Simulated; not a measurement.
**C₂H₈AlB: one molecule under many settings**

Aim: run C₂H₈AlB under a spread of inputs, and see what each costs and gives.

Program: an electronic-structure code, Gaussian basis. Level of theory: the settings change from run to run. These are calculated values, not measurements.

## (1) The geometry

An earlier PBE0-D4 in a triple-zeta def2 set relaxation fixed the geometry.

SMILES `[BH2][Al]([CH3])[CH3]`, 12 atoms, charge 0, spin multiplicity 1.

Atoms are counted from 1 here; the program's logs count them from 0.

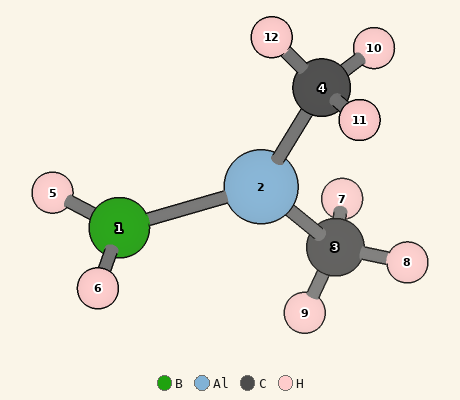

The structure; boron green, aluminium light blue, carbon dark grey, hydrogen pink; atoms are numbered from 1 in the order of the file.

Geometry (Å):

```xyz
12
charge 0, multiplicity 1
B    -1.08838    1.96223   -0.24385
Al   -0.06671    0.11467   -0.01043
C     0.02005   -0.78031    1.73547
C     0.82615   -0.73795   -1.53781
H    -2.25847    2.04105   -0.50872
H    -0.55368    3.03225   -0.12275
H    -0.65525   -1.64485    1.73946
H     1.02382   -1.17263    1.92959
H    -0.26463   -0.14460    2.57716
H     0.82253   -1.82898   -1.45462
H     1.87853   -0.42879   -1.56529
H     0.39314   -0.46740   -2.50420
```

## (2) CAM-B3LYP/aug-cc-pVTZ

Set apart from the defaults: multiplicity 3, density fitting with cc-pVTZ-jkfit, D3(BJ) dispersion, high accuracy.

Contents of in.yaml:

```yaml
crystal:
  periodic: [false, false, false]
  atoms:
    - {symbol: B, position_ang: [-1.088377, 1.962229, -0.243846]}
    - {symbol: Al, position_ang: [-0.066714, 0.114670, -0.010430]}
    - {symbol: C, position_ang: [0.020051, -0.780306, 1.735470]}
    - {symbol: C, position_ang: [0.826153, -0.737951, -1.537814]}
    - {symbol: H, position_ang: [-2.258474, 2.041049, -0.508724]}
    - {symbol: H, position_ang: [-0.553678, 3.032249, -0.122748]}
    - {symbol: H, position_ang: [-0.655248, -1.644852, 1.739459]}
    - {symbol: H, position_ang: [1.023824, -1.172633, 1.929585]}
    - {symbol: H, position_ang: [-0.264628, -0.144598, 2.577164]}
    - {symbol: H, position_ang: [0.822531, -1.828976, -1.454624]}
    - {symbol: H, position_ang: [1.878525, -0.428785, -1.565293]}
    - {symbol: H, position_ang: [0.393135, -0.467395, -2.504199]}
basis:
  gaussian: {orbitals: aug-cc-pVTZ, fitting: {mean_field: cc-pVTZ-jkfit}}
magnetization: {spin_polarized: true, initial_magnetization: 2}
hamiltonian: {xc: {name: CAM-B3LYP}, dispersion: d3bj}
accuracy: high
```

On the command line:

```
$ dft run in.yaml --threads 2 --pin off --events-out ev --progress --plain --max-ram 4352MiB
```

Standard output:

```text
Functional definition: CAM-B3LYP
  name "CAM-B3LYP"
  cite "Yanai, Tew & Handy, Chem. Phys. Lett. 393, 51 (2004) doi:10.1016/j.cplett.2004.06.011"
  cite "Iikura, Tsuneda, Yanai & Hirao, J. Chem. Phys. 115, 3540 (2001) doi:10.1063/1.1383587"
  cite "Becke, Phys. Rev. A 38, 3098 (1988) doi:10.1103/PhysRevA.38.3098"
  cite "Lee, Yang & Parr, Phys. Rev. B 37, 785 (1988) doi:10.1103/PhysRevB.37.785"
  cite "Vosko, Wilk & Nusair, Can. J. Phys. 58, 1200 (1980) doi:10.1139/p80-159"
  parameter alpha = 0.19
  parameter beta = 0.46
  parameter omega = 0.33/bohr
  parameter ac = 0.81
  # Exact exchange under (alpha + beta erf(omega r))/r, Becke's under what is left of 1/r.
  exchange = (1 - alpha - beta)*b88_x + beta*b88_x_sr(omega) + alpha*exact_x + beta*exact_x_lr(omega)
  correlation = (1 - ac)*vwn5_c + ac*lyp_c
598 factors; integrals over basis functions are off by at most 7.2e-1 eV
598 factors; integrals over basis functions are off by at most 2.3e-2 eV
mean field evaluation 1: about -9463.6406 eV, gradient 4.7e1 eV
mean field evaluation 2: about -9465.6737 eV, gradient 4.0e1 eV
mean field evaluation 4: about -9473.6869 eV, gradient 1.0e0 eV
mean field evaluation 8: about -9473.7002 eV, gradient 3.3e-2 eV
mean field evaluation 16: about -9473.7003 eV, gradient 5.7e-5 eV
mean field -9473.70027460 eV, -348.1520635867 hartree, gradient 7.0e-8 eV, S^2 2.005893; 0 other end points of the search recorded, 0 dependent functions left out
reference -9473.70030257 eV, -348.1520646147 hartree; 20, 18 occupied and 352, 354 virtual orbitals, 598 factors
Total energy: -9473.86320128 eV, -348.1580510317 hartree
```

Run time: 37 s. Hardware: 2 threads of Arm Neoverse V2, shared host; peak memory 1.5 GiB.

⟨S²⟩ 2.006.

## (3) wB97X/aug-cc-pVDZ

This run has atoms shaken by 0.15 Å, high accuracy.

Contents of in.yaml:

```yaml
crystal:
  periodic: [false, false, false]
  atoms:
    - {symbol: B, position_ang: [-0.960715, 1.821874, -0.118817]}
    - {symbol: Al, position_ang: [-0.104437, -0.235848, -0.098447]}
    - {symbol: C, position_ang: [-0.082205, -0.543964, 1.562332]}
    - {symbol: C, position_ang: [0.980660, -0.740893, -1.519406]}
    - {symbol: H, position_ang: [-2.133163, 2.034814, -0.483996]}
    - {symbol: H, position_ang: [-0.555140, 3.120028, -0.378340]}
    - {symbol: H, position_ang: [-0.701590, -1.544538, 1.825178]}
    - {symbol: H, position_ang: [0.799368, -1.243342, 2.155533]}
    - {symbol: H, position_ang: [-0.206351, -0.011749, 2.523974]}
    - {symbol: H, position_ang: [0.790009, -1.693659, -1.426085]}
    - {symbol: H, position_ang: [2.001389, -0.139866, -1.717958]}
    - {symbol: H, position_ang: [0.484846, -0.239849, -2.501135]}
basis:
  gaussian: {orbitals: aug-cc-pVDZ}
hamiltonian: {xc: {name: wB97X}}
accuracy: high
output: {forces: true}
```

Same command.

Standard output, shortened:

```text
Functional definition: wB97X
  name "wB97X"
  cite "Chai & Head-Gordon, J. Chem. Phys. 128, 084106 (2008) doi:10.1063/1.2834918"
  cite "Becke, J. Chem. Phys. 107, 8554 (1997) doi:10.1063/1.475007"
[...]
  # The coefficients of nought are those of the uniform gas.
[...]
      + exact_x_lr(omega)
[...]
      + integral(e_c_pw_opposite_spin*poly(b97_u_opposite, 1, cos1, cos2, cos3, cos4))
3317 factors; integrals over basis functions are off by at most 3.5e-9 eV
770 factors; integrals over basis functions are off by at most 2.1e-9 eV
[...]
mean field -9471.56525953 eV, -348.0736032303 hartree, gradient 5.7e-8 eV, S^2 0.000000; 0 other end points of the search recorded, 0 dependent functions left out
[...]
reference -9471.56524888 eV, -348.0736028387 hartree; 19, 19 occupied and 149, 149 virtual orbitals, 3317 factors
Total energy: -9471.56524888 eV, -348.0736028387 hartree
[...]
Atom 2 at    -0.082205    -0.543964     1.562332 Å, force     1.696021    -7.131058    10.424361 eV/Å
Atom 3 at     0.980660    -0.740893    -1.519406 Å, force     1.318234     8.380833    -4.175592 eV/Å
Atom 4 at    -2.133163     2.034814    -0.483996 Å, force     0.079569    -0.485005     0.633427 eV/Å
Atom 5 at    -0.555140     3.120028    -0.378340 Å, force     0.057327    -2.364160     1.043808 eV/Å
Atom 6 at    -0.701590    -1.544538     1.825178 Å, force     0.117888     1.875443    -0.740772 eV/Å
Atom 7 at     0.799368    -1.243342     2.155533 Å, force    -1.058980     1.697647    -2.292668 eV/Å
Atom 8 at    -0.206351    -0.011749     2.523974 Å, force    -0.784227     0.848903    -0.874528 eV/Å
Atom 9 at     0.790009    -1.693659    -1.426085 Å, force     0.535060    -6.321653    -0.759944 eV/Å
Atom 10 at     2.001389    -0.139866    -1.717958 Å, force    -1.714671    -2.298706     1.285906 eV/Å
Atom 11 at     0.484846    -0.239849    -2.501135 Å, force     0.406880    -1.698634     1.981801 eV/Å
Dipole moment:     0.002435    -0.606758     0.089006 e Å
```

Run time: 45 s. Hardware: 2 threads of Arm Neoverse V2, shared host; peak memory 1.3 GiB.

Largest force 12.743 eV/Å, dipole 2.95 D.

## (4) CAM-B3LYP/6-31G

Set apart from the defaults: atoms shaken by 0.15 Å, density fitting with cc-pVTZ-jkfit, high accuracy.

Contents of in.yaml:

```yaml
crystal:
  periodic: [false, false, false]
  atoms:
    - {symbol: B, position_ang: [-1.263000, 1.847357, -0.340376]}
    - {symbol: Al, position_ang: [0.015603, 0.018339, 0.094999]}
    - {symbol: C, position_ang: [0.176758, -0.716696, 1.806877]}
    - {symbol: C, position_ang: [0.786907, -0.778566, -1.400987]}
    - {symbol: H, position_ang: [-1.957045, 2.224784, -0.511729]}
    - {symbol: H, position_ang: [-0.789590, 3.098489, -0.239892]}
    - {symbol: H, position_ang: [-0.599739, -1.602450, 1.413322]}
    - {symbol: H, position_ang: [0.948810, -1.073971, 2.124932]}
    - {symbol: H, position_ang: [-0.282708, -0.170043, 2.506532]}
    - {symbol: H, position_ang: [1.007267, -1.949095, -1.750240]}
    - {symbol: H, position_ang: [2.006662, -0.476328, -1.271146]}
    - {symbol: H, position_ang: [0.510922, -0.489821, -2.466483]}
basis:
  gaussian: {orbitals: 6-31G, fitting: {mean_field: cc-pVTZ-jkfit}}
hamiltonian: {xc: {name: CAM-B3LYP}}
accuracy: high
```

Launched as before.

Standard output, shortened:

```text
Functional definition: CAM-B3LYP
  name "CAM-B3LYP"
  cite "Yanai, Tew & Handy, Chem. Phys. Lett. 393, 51 (2004) doi:10.1016/j.cplett.2004.06.011"
  cite "Iikura, Tsuneda, Yanai & Hirao, J. Chem. Phys. 115, 3540 (2001) doi:10.1063/1.1383587"
  cite "Becke, Phys. Rev. A 38, 3098 (1988) doi:10.1103/PhysRevA.38.3098"
  cite "Lee, Yang & Parr, Phys. Rev. B 37, 785 (1988) doi:10.1103/PhysRevB.37.785"
  cite "Vosko, Wilk & Nusair, Can. J. Phys. 58, 1200 (1980) doi:10.1139/p80-159"
[...]
  # Exact exchange under (alpha + beta erf(omega r))/r, Becke's under what is left of 1/r.
[...]
598 factors; integrals over basis functions are off by at most 3.2e-3 eV
598 factors; integrals over basis functions are off by at most 1.4e-7 eV
[...]
mean field -9466.03952977 eV, -347.8705364069 hartree, gradient 4.5e-8 eV, S^2 0.000000; 0 other end points of the search recorded, 0 dependent functions left out
reference -9466.03955222 eV, -347.8705372322 hartree; 19, 19 occupied and 37, 37 virtual orbitals, 598 factors
Total energy: -9466.03955222 eV, -347.8705372322 hartree
```

Run time: 2.2 s. Hardware: 2 threads of Arm Neoverse V2, shared host; peak memory 0.43 GiB.

## (5) wB97/def2-TZVP

This run has atoms shaken by 0.08 Å, density fitting with def2-universal-jkfit, a grid of angular degree 47, high accuracy.

Contents of in.yaml:

```yaml
crystal:
  periodic: [false, false, false]
  atoms:
    - {symbol: B, position_ang: [-1.032563, 1.916056, -0.218098]}
    - {symbol: Al, position_ang: [-0.050862, 0.035554, 0.068561]}
    - {symbol: C, position_ang: [-0.021774, -0.852966, 1.841933]}
    - {symbol: C, position_ang: [0.842595, -0.804866, -1.481585]}
    - {symbol: H, position_ang: [-2.217362, 1.939508, -0.644510]}
    - {symbol: H, position_ang: [-0.591670, 3.009386, -0.088722]}
    - {symbol: H, position_ang: [-0.761262, -1.696546, 1.908480]}
    - {symbol: H, position_ang: [1.157560, -1.250469, 2.036660]}
    - {symbol: H, position_ang: [-0.247293, -0.104199, 2.663653]}
    - {symbol: H, position_ang: [0.733588, -1.815699, -1.257430]}
    - {symbol: H, position_ang: [1.785922, -0.447084, -1.677170]}
    - {symbol: H, position_ang: [0.401159, -0.417832, -2.470918]}
basis:
  gaussian: {orbitals: def2-TZVP, fitting: {mean_field: def2-universal-jkfit}, final_grid: {core_spheres: 20, valence_spheres: 16, degree: 47}}
hamiltonian: {xc: {name: wB97}}
accuracy: high
```

Same command.

Standard output, shortened:

```text
Functional definition: wB97
  name "wB97"
  cite "Chai & Head-Gordon, J. Chem. Phys. 128, 084106 (2008) doi:10.1063/1.2834918"
  cite "Becke, J. Chem. Phys. 107, 8554 (1997) doi:10.1063/1.475007"
[...]
  # The coefficients of nought are those of the uniform gas.
[...]
      + integral(e_c_pw_opposite_spin*poly(b97_u_opposite, 1, cos1, cos2, cos3, cos4))
497 factors; integrals over basis functions are off by at most 6.0e-1 eV
497 factors; integrals over basis functions are off by at most 4.7e-5 eV
[...]
mean field -9476.23074925 eV, -348.2450568150 hartree, gradient 2.8e-8 eV, S^2 0.000000; 0 other end points of the search recorded, 0 dependent functions left out
reference -9476.23074791 eV, -348.2450567658 hartree; 19, 19 occupied and 159, 159 virtual orbitals, 497 factors
Total energy: -9476.23074791 eV, -348.2450567658 hartree
```

It took 5.5 s on 2 threads of Arm Neoverse V2, shared host; peak memory 0.43 GiB.

## (6) PBE0/STO-3G

Options: charge -1, multiplicity 2, atoms shaken by 0.15 Å, the search for lower states set to full.

Contents of in.yaml:

```yaml
crystal:
  periodic: [false, false, false]
  atoms:
    - {symbol: B, position_ang: [-1.399326, 2.147624, -0.176079]}
    - {symbol: Al, position_ang: [0.195357, 0.263590, 0.066358]}
    - {symbol: C, position_ang: [-0.092963, -0.752483, 2.015457]}
    - {symbol: C, position_ang: [0.697785, -0.700807, -1.685417]}
    - {symbol: H, position_ang: [-2.185101, 2.026827, -0.493475]}
    - {symbol: H, position_ang: [-0.673721, 3.031852, -0.322603]}
    - {symbol: H, position_ang: [-0.860306, -1.511671, 1.664558]}
    - {symbol: H, position_ang: [0.905843, -1.028861, 2.113491]}
    - {symbol: H, position_ang: [0.041594, 0.033905, 2.448914]}
    - {symbol: H, position_ang: [0.940885, -1.962730, -1.439616]}
    - {symbol: H, position_ang: [1.890652, -0.377497, -1.712360]}
    - {symbol: H, position_ang: [0.065747, -0.550835, -2.655343]}
basis:
  gaussian: {orbitals: STO-3G}
total_charge: -1
magnetization: {spin_polarized: true, initial_magnetization: 1}
hamiltonian: {xc: {name: PBE0}}
scf: {lower_state_search: full}
```

Same command.

Standard output, shortened:

```text
Functional definition: PBE0
  name "PBE0"
  cite "Adamo & Barone, J. Chem. Phys. 110, 6158 (1999) doi:10.1063/1.478522"
  cite "Perdew, Burke & Ernzerhof, Phys. Rev. Lett. 77, 3865 (1996) doi:10.1103/PhysRevLett.77.3865"
  parent pbe
[...]
400 factors; integrals over basis functions are off by at most 8.3e-5 eV
[...]
mean field -9344.15964751 eV, -343.3915333472 hartree, gradient 5.3e-6 eV, S^2 0.772548; 6 other end points of the search recorded, 0 dependent functions left out
reference -9344.15966719 eV, -343.3915340704 hartree; 20, 19 occupied and 12, 13 virtual orbitals, 400 factors
Total energy: -9344.15966719 eV, -343.3915340704 hartree
```

Wall time 3 s (2 threads of Arm Neoverse V2, shared host); peak memory 0.43 GiB.

⟨S²⟩ 0.773.

(Continued in part 2 of 2.)
